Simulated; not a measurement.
# KMnF3: the cost of one run

Method: DFT PBE, scalar-relativistic, plane waves, PAW.

2 further runs of the same task are left out: 1 that didn't finish, 1 set aside as unsound or not needed.

## Step 1: Starting point

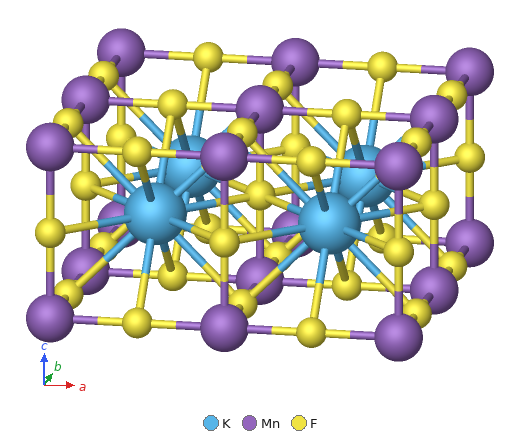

Start, viewed slightly off an axis; potassium blue, manganese purple, fluorine yellow. 2×2×1 cells are drawn. Atoms on the faces are drawn again on the opposite ones.

Structure file:

```cif
data_structure
_symmetry_space_group_name_H-M 'Pm-3m'
_symmetry_Int_Tables_number 221
_cell_length_a 4.2521
_cell_length_b 4.2521
_cell_length_c 4.2521
_cell_angle_alpha 90.000
_cell_angle_beta 90.000
_cell_angle_gamma 90.000
_cell_volume 76.88
loop_
_atom_site_label
_atom_site_type_symbol
_atom_site_symmetry_multiplicity
_atom_site_Wyckoff_symbol
_atom_site_fract_x
_atom_site_fract_y
_atom_site_fract_z
_atom_site_occupancy
K1 K 1 b 0.50000 0.50000 0.50000 1
Mn1 Mn 1 a 0.00000 0.00000 0.00000 1
F1 F 3 d 0.50000 0.00000 0.00000 1
```

It is the result of an earlier relaxation at this level (volume 15.38 Å³/atom; gap on the mesh: 1.33 eV, site moments up to 4.2 μB).

## Step 2: Dielectric function, independent particles

Input file input.yaml:

```yaml
crystal:
  lattice:
    - [4.252134754, 0.0, 0.0]
    - [0.0, 4.252134754, 0.0]
    - [0.0, 0.0, 4.252134754]
  atoms:
    - { symbol: K, position: [0.5, 0.5, 0.5] }
    - { symbol: Mn, position: [0.0, 0.0, 0.0], spin: 4.62 }
    - { symbol: F, position: [0.5, 0.0, 0.0] }
    - { symbol: F, position: [0.0, 0.5, 0.0] }
    - { symbol: F, position: [0.0, 0.0, 0.5] }
basis:
  ecutwfc: 420
kpoints:
  mp_grid: { grid: [6, 6, 6] }
hamiltonian:
  xc: pbe
scf:
  occupations: { method: gaussian, width: 0.02 }
  n_extra_bands: 20
output:
  forces: false
  stress: false
  eigenvalues: true
  populations: true
  optics: { e_range: [0, 14], sigma: 0.1, nscf_kmesh: { grid: [9, 9, 9] } }
magnetization:
  spin_polarized: true
checkpoint:
  read: start.run
  write: ck
  compress: false
  write_wavefunctions: false
  write_every: 100000
```

Command:

```console
$ dft run input.yaml --threads 1 --pin off --max-ram 2560MiB --backend cpu --events-out ev --progress --plain --runs-dir out
```

What time and memory should one allow on 1 thread of Intel Xeon 6975P-C (Granite Rapids), shared host?

About 43 s, with a peak of 1.3 GiB.
